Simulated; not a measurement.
## BN (F-43m): optical mode 3 T2, moving along [-110] against strain, fitted and tested on a withheld row

System: BN (F-43m), 1 B and 1 N in the cell. From the study “BN (F-43m): modes against uniaxial strain along [110]”.

Method: DFT PBE, scalar-relativistic, plane waves, PAW; PAW set soft_1. Settings shared by all rows: cutoff 420 eV, 12×12×12 k-mesh. These are harmonic frequencies at zero temperature: anharmonic shifts, linewidths and thermal expansion are left out. Only the zone centre was solved, so an instability at another wavevector cannot show here.

Without the LO-TO term; optical modes are counted from below at rest and tracked from member to member by their patterns, and modes that stay within 0.3 cm⁻¹ of each other stand once; labels, where given, are those at rest; the edges not held and the atoms are relaxed in each cell.

The table, with one value held back:

| strain (%) | optical mode 3 T2, moving along [-110] (cm⁻¹) |
| --- | --- |
| -4 | 1018.74 |
| -3 | 1019.71 |
| -2 | 1021.14 |
| -1 | 1023.02 |
| 0 | 1025.29 |
| 1 | ? |
| 2 | 1031.09 |
| 3 | 1034.56 |
| 4 | 1038.34 |

Q: Choose a law, fit it, and give the withheld optical mode 3 T2, moving along [-110] (strain = 1 %).

**Law.** A mode that keeps its pattern shifts smoothly with strain, linearly at first; a cubic holds the slope and its change. In symbols, ω = c0 + c1 x + c2 x² + c3 x³, x in %, with optical mode 3 T2, moving along [-110] in cm⁻¹.

**Fit.** Least squares on 8 rows gives c0 = 1025.31, c1 = 2.5015, c2 = 0.20243 and c3 = -0.0031793.

| strain (%) | computed | fit | computed − fit |
| --- | --- | --- | --- |
| -4 | 1018.74 | 1018.746 | -0.006 |
| -3 | 1019.71 | 1019.713 | -0.003 |
| -2 | 1021.14 | 1021.142 | -0.002 |
| -1 | 1023.02 | 1023.014 | 0.006 |
| 0 | 1025.29 | 1025.310 | -0.020 |
| 2 | 1031.09 | 1031.097 | -0.007 |
| 3 | 1034.56 | 1034.551 | 0.009 |
| 4 | 1038.34 | 1038.351 | -0.011 |

At zero strain the mode shifts by 2.5 cm⁻¹, or 0.244 %, for each percent of strain.

**Prediction.** At strain = 1 % the law predicts 1028.011 cm⁻¹. The computed value is 1028.02 cm⁻¹, 0.009 above the prediction (under 0.1 % of it). The row lies between fitted rows, so this is an interpolation. The miss is about equal to the rms residual of the fit, 0.010.

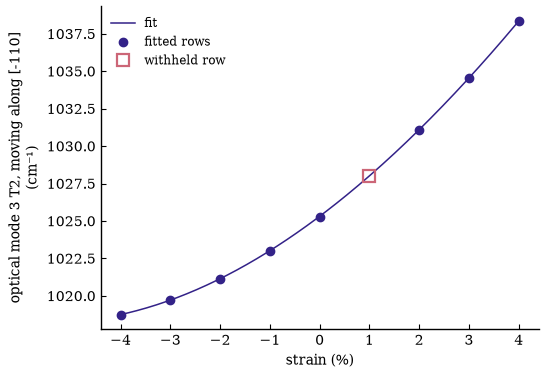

The rows, the fitted law and the withheld row.

Measured cost of this study's runs, whether or not they are used above (PBE, BN, 2 atoms, k-mesh 12×12×12, cutoff 420 eV), all on 4 threads of Intel Xeon at 2.50GHz (Skylake/Cascade Lake), shared host:

| run | runs | wall time |
| --- | --- | --- |
| cell relaxation | 10 | 2.3 to 26 s each |
| DFPT phonons | 9 | 9.5 to 17 s each |

[Hosts, paths, dates, database ids (printed as entryN), source tags and the programs' standing remarks are cut or masked in the printed files.]
